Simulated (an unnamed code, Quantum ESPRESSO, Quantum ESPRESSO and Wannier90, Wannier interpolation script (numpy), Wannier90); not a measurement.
# Spin Hall response of AlPt

Wanted: a Wannier model of AlPt with spin–orbit coupling and its spin Hall conductivity.

Program: Quantum ESPRESSO and Wannier90. Level of theory: PBEsol, plane waves, spinors with spin–orbit coupling; Wannier interpolation. Results are calculated unless marked as measured.

## (1) Starting point

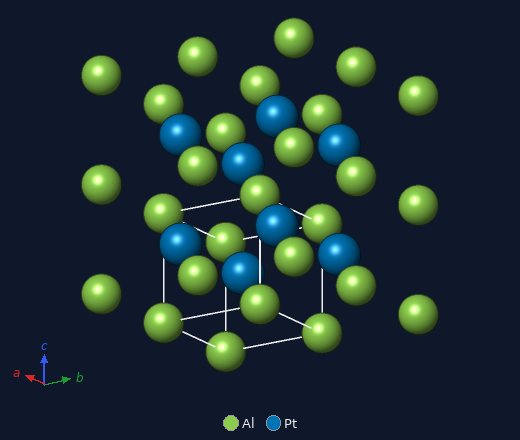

The starting structure, seen from a free direction (aluminium green, platinum blue). 2×2×2 cells are drawn. Some periodic images of atoms are drawn too.

The cell is taken from the Materials Project. The cell comes from a database of computed structures and need not be a phase that has been made.

## (2) SCF on spinors

Without spin–orbit coupling the spin Hall conductivity of a non-magnetic crystal vanishes, so the run uses two-component states. It also sets the energy scale for the windows of the Wannier step.

The input, scf.in:

```
&control
  calculation = 'scf', prefix = 'w', outdir = './tmp', pseudo_dir = './pseudo'
/
&system
  ibrav = 0, nat = 2, ntyp = 2
  ecutwfc = 71
  occupations = 'smearing', smearing = 'fd', degauss = 0.003675
  nbnd = 37
  noncolin = .true., lspinorb = .true.
/
&electrons
  conv_thr = 1e-09, mixing_beta = 0.4, mixing_mode = 'plain', electron_maxstep = 100
/
CELL_PARAMETERS angstrom
 3.09154600 0.00000000 0.00000000
 0.00000000 3.09154600 0.00000000
 0.00000000 0.00000000 3.09154600
ATOMIC_SPECIES
 Al 1.0 Al.upf
 Pt 1.0 Pt.upf
ATOMIC_POSITIONS crystal
 Al 0.00000000 0.00000000 0.00000000
 Pt 0.50000000 0.50000000 0.50000000
K_POINTS automatic
 7 7 7 0 0 0
```

Run with:

```console
> OMP_NUM_THREADS=1 mpirun -n 2 pw.x -nk 2 -in scf.in > scf.out
```

Log:

```text
[excerpt: banner, timings and solver notes left out]
Program PWSCF v.7.5 starts
     bravais-lattice index     =            0
     lattice parameter (alat)  =       5.8422  a.u.
     unit-cell volume          =     199.3994 (a.u.)^3
     number of atoms/cell      =            2
     number of atomic types    =            2
     number of electrons       =        21.00
     number of Kohn-Sham states=           37
     kinetic-energy cutoff     =      71.0000  Ry
     charge density cutoff     =     284.0000  Ry
     scf convergence threshold =      1.0E-09
     mixing beta               =       0.4000
     number of iterations used =            8  plain     mixing
     Exchange-correlation= PBESOL
                           (   1   4  10   8   0   0   0)
     Non magnetic calculation with spin-orbit
     celldm(1)=   5.842175  celldm(2)=   0.000000  celldm(3)=   0.000000
     celldm(4)=   0.000000  celldm(5)=   0.000000  celldm(6)=   0.000000
     crystal axes: (cart. coord. in units of alat)
               a(1) = (   1.000000   0.000000   0.000000 )
               a(2) = (   0.000000   1.000000   0.000000 )
               a(3) = (   0.000000   0.000000   1.000000 )
     reciprocal axes: (cart. coord. in units 2 pi/alat)
               b(1) = (  1.000000  0.000000  0.000000 )
               b(2) = (  0.000000  1.000000  0.000000 )
               b(3) = (  0.000000  0.000000  1.000000 )
     PseudoPot. # 1 for Al read from file:
     ./pseudo/Al.upf
     Pseudo is Norm-conserving + core correction, Zval =  3.0
     Generated using ONCVPSP code by D. R. Hamann
     PseudoPot. # 2 for Pt read from file:
     ./pseudo/Pt.upf
     Pseudo is Norm-conserving + core correction, Zval = 18.0
     Generated using ONCVPSP code by D. R. Hamann
     atomic species   valence    mass     pseudopotential
     Al                3.00     1.00000     Al( 1.00)
     Pt               18.00     1.00000     Pt( 1.00)
     48 Sym. Ops., with inversion, found
   Cartesian axes
     site n.     atom                  positions (alat units)
         1        Al     tau(   1) = (   0.0000000   0.0000000   0.0000000  )
         2        Pt     tau(   2) = (   0.5000000   0.5000000   0.5000000  )
     number of k points=    20  Fermi-Dirac smearing, width (Ry)=  0.0037
                       cart. coord. in units 2pi/alat
        k(    1) = (   0.0000000   0.0000000   0.0000000), wk =   0.0029155
        k(    2) = (   0.0000000   0.0000000   0.1428571), wk =   0.0174927
[... cut ...]
     8.9719   8.9719  11.2849  11.2849  11.9002  11.9002  12.5173  12.5173
    13.5263  13.5263  13.6543  13.6543  19.6029  19.6029  19.6069  19.6069
    19.8209  19.8209  24.0496  24.0496  25.7265  25.7265  26.2238  26.2238
    32.5416  32.5417  32.7109  32.7109  32.7574
          k = 0.2857 0.2857 0.4286 (  2019 PWs)   bands (ev):
   -81.8888 -81.8888 -47.2054 -47.2054 -32.2316 -32.2316 -32.2062 -32.2062
     9.6797   9.6797  10.9469  10.9469  11.4462  11.4462  12.8410  12.8410
    13.6975  13.6975  14.9300  14.9300  17.1785  17.1785  20.2026  20.2026
    21.3587  21.3587  22.6621  22.6621  23.6267  23.6267  26.6217  26.6217
    30.5188  30.5188  33.2650  33.2650  35.0149
          k = 0.2857 0.4286 0.4286 (  2011 PWs)   bands (ev):
   -81.8881 -81.8881 -47.2083 -47.2083 -32.2405 -32.2405 -32.2153 -32.2153
     9.8517   9.8517  10.8087  10.8087  11.2687  11.2687  13.2736  13.2736
    14.8680  14.8680  15.6152  15.6152  17.5255  17.5255  18.7708  18.7708
    19.6554  19.6554  22.9309  22.9309  24.2267  24.2267  25.2364  25.2364
    27.7093  27.7093  34.9883  34.9884  37.3061
          k = 0.4286 0.4286 0.4286 (  1995 PWs)   bands (ev):
   -81.8872 -81.8872 -47.2112 -47.2112 -32.2369 -32.2369 -32.2364 -32.2364
    10.1809  10.1809  10.3924  10.3924  10.8352  10.8352  14.8648  14.8648
    15.1569  15.1569  16.6278  16.6278  17.9923  17.9923  18.6598  18.6598
    19.3078  19.3078  22.2600  22.2600  23.2124  23.2124  23.3189  23.3189
    24.8451  24.8451  38.4642  38.4680  38.4713
     the Fermi energy is    17.0757 ev
!    total energy              =    -266.33057595 Ry
     estimated scf accuracy    <          1.3E-10 Ry
     smearing contrib. (-TS)   =      -0.00026914 Ry
     internal energy E=F+TS    =    -266.33030681 Ry
     The total energy is F=E-TS. E is the sum of the following terms:
     one-electron contribution =     -99.93118007 Ry
     hartree contribution      =      59.85272310 Ry
     xc contribution           =     -49.70302979 Ry
     ewald contribution        =    -176.54882005 Ry
     convergence has been achieved in   8 iterations
     XML data file, charge density, pseudopotentials, collected wavefunctions
     Called by init_run:
     Called by electrons:
     Called by c_bands:
     Called by *egterg:
     Called by h_psi:
                                        0.00s GPU  (     396 calls)
     General routines
     Parallel routines
=------------------------------------------------------------------------------=
   JOB DONE.
=------------------------------------------------------------------------------=
=------------------------------------------------------------------------------=
   JOB DONE.
=------------------------------------------------------------------------------=
```

Run time: 14 s. Hardware: 2 MPI ranks of Arm Neoverse V2, shared host; 29 s of CPU time.

Numbers from this step:

| Quantity | Value |
| --- | --- |
| Fermi energy | 17.08 eV |

The run, held to time reversal, converged; its Fermi energy lies at 17.08 eV on this program's zero.

## (3) States along a path

A path that lies mostly off the mesh serves as the test of the interpolation.

The input, bands.in:

```
&control
  calculation = 'bands', prefix = 'w', outdir = './tmp', pseudo_dir = './pseudo', verbosity = 'low'
/
&system
  ibrav = 0, nat = 2, ntyp = 2
  ecutwfc = 71
  occupations = 'smearing', smearing = 'fd', degauss = 0.003675
  nbnd = 37
  noncolin = .true., lspinorb = .true.
/
&electrons
  conv_thr = 1e-09, mixing_beta = 0.4, mixing_mode = 'plain', electron_maxstep = 100, diago_full_acc = .true.
/
CELL_PARAMETERS angstrom
 3.09154600 0.00000000 0.00000000
 0.00000000 3.09154600 0.00000000
 0.00000000 0.00000000 3.09154600
ATOMIC_SPECIES
 Al 1.0 Al.upf
 Pt 1.0 Pt.upf
ATOMIC_POSITIONS crystal
 Al 0.00000000 0.00000000 0.00000000
 Pt 0.50000000 0.50000000 0.50000000
K_POINTS crystal_b
6
 0.00000000 0.00000000 0.00000000 10
 0.00000000 0.50000000 0.00000000 10
 0.50000000 0.50000000 0.00000000 10
 0.00000000 0.00000000 0.00000000 10
 0.50000000 0.50000000 0.50000000 10
 0.00000000 0.50000000 0.00000000 10
```

Run with:

```console
> OMP_NUM_THREADS=1 mpirun -n 2 pw.x -nk 2 -in bands.in > bands.out
```

Log:

```text
[excerpt: banner, timings and solver notes left out]
[banner, memory and clock lines left out]
     bravais-lattice index     =            0
     lattice parameter (alat)  =       5.8422  a.u.
     unit-cell volume          =     199.3994 (a.u.)^3
     number of atoms/cell      =            2
     number of atomic types    =            2
     number of electrons       =        21.00
     number of Kohn-Sham states=           37
     kinetic-energy cutoff     =      71.0000  Ry
     charge density cutoff     =     284.0000  Ry
     Exchange-correlation= PBESOL
[...]
28.3754  28.3754  29.7374  29.7374  33.3738
          k = 0.0000 0.5000 0.0000 (  2040 PWs)   bands (ev):
   -81.8914 -81.8914 -47.1951 -47.1951 -32.2253 -32.2253 -32.1489 -32.1489
     8.7426   8.7426   9.8393   9.8393  11.6465  11.6465  12.4793  12.4793
    13.1022  13.1022  14.5954  14.5954  16.0607  16.0607  23.0237  23.0237
    24.8494  24.8494  25.8181  25.8181  26.9253  26.9253  27.1487  27.1487
    27.6322  27.6322  28.9339  28.9339  33.4484
     XML data file, pseudopotentials, collected wavefunctions
                                        0.00s GPU  (    1282 calls)
                                        0.00s GPU  (    1282 calls)
```

Wall time 32 s (2 MPI ranks).

## (4) Non-self-consistent run

This interface needs every point of a uniform mesh, without symmetry, and many empty states for the outer window.

The input, nscf.in:

```
&control
  calculation = 'nscf', prefix = 'w', outdir = './tmp', pseudo_dir = './pseudo', verbosity = 'low'
/
&system
  ibrav = 0, nat = 2, ntyp = 2
  ecutwfc = 71
  occupations = 'smearing', smearing = 'fd', degauss = 0.003675
  nbnd = 62
  noncolin = .true., lspinorb = .true.
  nosym = .true., noinv = .true.
/
&electrons
  conv_thr = 1e-09, mixing_beta = 0.4, mixing_mode = 'plain', electron_maxstep = 100, diago_full_acc = .true.
/
CELL_PARAMETERS angstrom
 3.09154600 0.00000000 0.00000000
 0.00000000 3.09154600 0.00000000
 0.00000000 0.00000000 3.09154600
ATOMIC_SPECIES
 Al 1.0 Al.upf
 Pt 1.0 Pt.upf
ATOMIC_POSITIONS crystal
 Al 0.00000000 0.00000000 0.00000000
 Pt 0.50000000 0.50000000 0.50000000
K_POINTS crystal
125
 0.0000000000 0.0000000000 0.0000000000 0.00800000
 0.0000000000 0.0000000000 0.2000000000 0.00800000
 0.0000000000 0.0000000000 0.4000000000 0.00800000
 ... (the rest of the uniform mesh)
```

Run with:

```console
> OMP_NUM_THREADS=1 mpirun -n 2 pw.x -nk 2 -in nscf.in > nscf.out
```

Log:

```text
[excerpt: banner, timings and solver notes left out]
[banner, memory and clock lines left out]
     bravais-lattice index     =            0
     lattice parameter (alat)  =       5.8422  a.u.
     unit-cell volume          =     199.3994 (a.u.)^3
     number of atoms/cell      =            2
     number of atomic types    =            2
     number of electrons       =        21.00
     number of Kohn-Sham states=           62
     kinetic-energy cutoff     =      71.0000  Ry
     charge density cutoff     =     284.0000  Ry
[...]
Dense  grid:    16135 G-vectors     FFT dimensions: (  32,  32,  32)
     The potential is recalculated from file :
     ./tmp/w.save/charge-density
     Starting wfcs are   28 randomized atomic wfcs +   34 random wfcs
     Band Structure Calculation
     End of band structure calculation
     Number of k-points >= 100: set verbosity='high' to print the bands.
     the Fermi energy is    16.8762 ev
     (compare with:    17.0757 eV, computed in scf)
     XML data file, pseudopotentials, collected wavefunctions
                                        0.00s GPU  (    2643 calls)
                                        0.00s GPU  (    2643 calls)
```

It took 2.6 min on 2 MPI ranks; 5.2 min of CPU time.

## (5) The interface to Wannier90

Overlaps between neighbouring points give spreads and the position operator; the spin matrices serve the spin current.

The input, pw2wan.in:

```
&inputpp
  outdir = './tmp', prefix = 'w', seedname = 'w'
  write_mmn = .true., write_amn = .true., write_spn = .true., spn_formatted = .true.
/
```

Run with:

```console
> OMP_NUM_THREADS=1 mpirun -n 2 pw2wannier90.x -in pw2wan.in > pw2wannier90.out
```

Log:

```text
[excerpt: banner, timings and solver notes left out]
[banner, memory and clock lines left out]
     Reading nscf_save data
     ./tmp/w.save/
     IMPORTANT: XC functional enforced from input :
     Exchange-correlation= PBESOL
                           (   1   4  10   8   0   0   0)
     Any further DFT definition will be discarded
     Please, verify this is what you really want
     Reading collected, re-writing distributed wavefunctions
      Spin CASE ( non-collinear )
  Wannier mode is: standalone
  -----------------
  *** Reading nnkp
  -----------------
[...]
0.000000    0.000000    0.000000  1  1  1    1.000000
[... cut ...]
  *** Compute  A projections
  Number of local k points =      125
  AMN calculated
  ---------------
  *** Compute  M
  ---------------
  Number of local k points =      125
  MMN calculated
  ------------------
  *** Compute  Spin
  ------------------
  Number of local k points =      125
  SPIN calculated
  *** Orbital terms are not computed
  *** SHC terms are not computed
  ----------------
  *** Write bands
  ----------------
  *** Plot info is not printed
  *** Parity info is not printed
  ------------
  *** Stop pp
  ------------
     Internal routines:
     Internal routines:
```

It took 36 s on 2 MPI ranks; 73 s of CPU time.

## (6) Wannier90

The subspace is chosen for smoothness across the zone with the frozen states kept; with no localisation steps the functions are the projections of the trial orbitals on that subspace.

The input, w.win:

```
num_wann = 26
num_bands = 54
exclude_bands = 1-8
dis_win_max = 49.78
dis_froz_max = 20.08
dis_num_iter = 100
dis_conv_tol = 1e-7
dis_mix_ratio = 0.8
num_iter = 0
conv_tol = 1e-6
conv_window = 4
num_print_cycles = 50
guiding_centres = true
spinors = true
spn_formatted = true
write_u_matrices = true
begin projections
f=0.000000,0.000000,0.000000:s;p
f=0.500000,0.500000,0.500000:s;p;d
end projections
begin unit_cell_cart
ang
 3.09154600 0.00000000 0.00000000
 0.00000000 3.09154600 0.00000000
 0.00000000 0.00000000 3.09154600
end unit_cell_cart
begin atoms_frac
Al 0.00000000 0.00000000 0.00000000
Pt 0.50000000 0.50000000 0.50000000
end atoms_frac
mp_grid = 5 5 5
begin kpoints
 0.0000000000 0.0000000000 0.0000000000
 0.0000000000 0.0000000000 0.2000000000
 0.0000000000 0.0000000000 0.4000000000
 ... (the rest of the uniform mesh)
end kpoints
```

Run with:

```console
> OMP_NUM_THREADS=1 mpirun -n 2 wannier90.x w > wannier90.out
```

Log:

```text
[excerpt: banners, tables of k-points and intermediate centres left out]
                                    SYSTEM
                                    ------
                              Lattice Vectors (Ang)
                    a_1     3.091546   0.000000   0.000000
                    a_2     0.000000   3.091546   0.000000
                    a_3     0.000000   0.000000   3.091546
                   Unit Cell Volume:      29.54794  (Ang^3)
                        Reciprocal-Space Vectors (Ang^-1)
                    b_1     2.032376   0.000000   0.000000
                    b_2     0.000000   2.032376   0.000000
                    b_3     0.000000   0.000000   2.032376
 *----------------------------------------------------------------------------*
 |   Site       Fractional Coordinate          Cartesian Coordinate (Ang)     |
 +----------------------------------------------------------------------------+
 | al   1   0.00000   0.00000   0.00000   |    0.00000   0.00000   0.00000    |
 | pt   1   0.50000   0.50000   0.50000   |    1.54577   1.54577   1.54577    |
 *----------------------------------------------------------------------------*
                                ------------
                                K-POINT GRID
                                ------------
             Grid size =  5 x  5 x  5      Total points =  125
 *---------------------------------- MAIN ------------------------------------*
 |  Number of Wannier Functions               :                26             |
 |  Number of Objective Wannier Functions     :                26             |
 |  Number of input Bloch states              :                54             |
[... cut ...]
 *------------------------------- WANNIERISE ---------------------------------*
[... further iterations ...]
 | Iter  Delta Spread     RMS Gradient      Spread (Ang^2)            |<-- CONV
 +--------------------------------------------------------------------+<-- CONV
 Initial State
      0     0.398E+02     0.0000000000       39.8164334934             <-- CONV
 Final State
  WF centre and spread    1  (  0.000000,  0.000000, -0.000000 )     1.59255248
  WF centre and spread    2  (  0.000000,  0.000000,  0.000000 )     1.59255248
  WF centre and spread    3  (  0.000000,  0.000000,  0.000000 )     1.63944216
  WF centre and spread    4  ( -0.000000,  0.000000, -0.000000 )     1.63944216
  WF centre and spread    5  ( -0.000000,  0.000000, -0.000000 )     1.63944277
  WF centre and spread    6  ( -0.000000, -0.000000,  0.000000 )     1.63944277
  WF centre and spread    7  (  0.000000, -0.000000,  0.000000 )     1.63944277
  WF centre and spread    8  ( -0.000000,  0.000000,  0.000000 )     1.63944277
  WF centre and spread    9  (  1.545773,  1.545773,  1.545773 )     2.09326861
  WF centre and spread   10  (  1.545773,  1.545773,  1.545773 )     2.09326861
  WF centre and spread   11  (  1.545773,  1.545773,  1.545773 )     2.25835203
  WF centre and spread   12  (  1.545773,  1.545773,  1.545773 )     2.25835203
  WF centre and spread   13  (  1.545773,  1.545773,  1.545773 )     2.25837267
  WF centre and spread   14  (  1.545773,  1.545773,  1.545773 )     2.25837267
  WF centre and spread   15  (  1.545773,  1.545773,  1.545773 )     2.25837267
  WF centre and spread   16  (  1.545773,  1.545773,  1.545773 )     2.25837266
  WF centre and spread   17  (  1.545773,  1.545773,  1.545773 )     0.89249181
  WF centre and spread   18  (  1.545773,  1.545773,  1.545773 )     0.89249181
  WF centre and spread   19  (  1.545773,  1.545773,  1.545773 )     0.91466207
  WF centre and spread   20  (  1.545773,  1.545773,  1.545773 )     0.91466207
  WF centre and spread   21  (  1.545773,  1.545773,  1.545773 )     0.91466207
  WF centre and spread   22  (  1.545773,  1.545773,  1.545773 )     0.91466207
  WF centre and spread   23  (  1.545773,  1.545773,  1.545773 )     0.89249196
  WF centre and spread   24  (  1.545773,  1.545773,  1.545773 )     0.89249196
  WF centre and spread   25  (  1.545773,  1.545773,  1.545773 )     0.91466267
  WF centre and spread   26  (  1.545773,  1.545773,  1.545773 )     0.91466267
  Sum of centres and spreads ( 27.823914, 27.823914, 27.823914 )    39.81643349
         Spreads (Ang^2)       Omega I      =    23.438584638
        ================       Omega D      =     0.000701268
                               Omega OD     =    16.377147587
    Final Spread (Ang^2)       Omega Total  =    39.816433493
 Writing checkpoint file w.chk... done
 *---------------------------------------------------------------------------*
 |                               PLOTTING                                    |
 *---------------------------------------------------------------------------*
 All done: wannier90 exiting
```

Numbers from this step:

| Property | Result |
| --- | --- |
| gauge-invariant spread | 23.44 Å² |
| diagonal spread | 7.01e-4 Å² |
| off-diagonal spread | 16.38 Å² |
| total spread | 39.82 Å² |

(Continued in part 2 of 2.)

[Logs and program files are shortened in this print: banners, set-up blocks, solver, clock and traceback lines can be left out without a mark of their own.]

[Logs are printed without paths, hosts, clocks, repeated set-up lines and the standing remarks that a program may print on its own settings, such as how far it seeks lower states.]

[Hosts, paths, dates, database ids (printed as entryN), source tags and the programs' standing remarks are cut or masked in the printed files.]

[Where a cell is said to come from a database of computed structures, the database is the Materials Project.]

[Lattice constants of own cells that a recipe calls measured were typed without a cited source.]
